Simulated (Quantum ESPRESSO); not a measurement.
# Zone-centre vibrations of CsI

CsI (space group Fm3̄m, No. 225), with a = 7.455 Å. Zone-centre modes computed with LDA in Quantum ESPRESSO, at the computed lattice constants. Each line is drawn with a width of 4 cm⁻¹, chosen for the plot; the lines are those of transverse modes, and the longitudinal ones of polar modes lie higher.

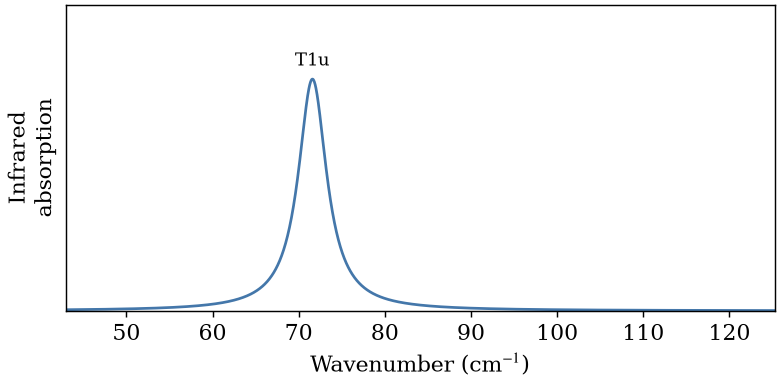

With two atoms in the primitive cell there are 3 optical modes. The two transverse ones lie at 71.6 cm⁻¹; the longitudinal one is lifted by its electric field.

CsI normally takes another structure (Pm3̄m).

Measured cost of this study's runs, whether or not they are used above (LDA, CsI, 2 atoms, k-mesh 4×4×4, cutoff 70 Ry), on shared hosts:

| program | run | hardware | wall time |
| --- | --- | --- | --- |
| Quantum ESPRESSO's pw.x | SCF | 2 MPI ranks of Intel Xeon Platinum 8375C at 2.90GHz (Ice Lake) | 11 s |
| Quantum ESPRESSO's ph.x | phonons by linear response | 2 MPI ranks of Intel Xeon Platinum 8375C at 2.90GHz (Ice Lake) | 5.3 min |
| Quantum ESPRESSO's dynmat.x | zone-centre modes, IR and Raman | 1 thread of Intel Xeon Platinum 8375C at 2.90GHz (Ice Lake) | 0.57 s |

Each time is that of one step. Some steps read the files of earlier runs, which need not all be listed here.

[This study's Quantum ESPRESSO runs used a patched development version (8.0dev).]
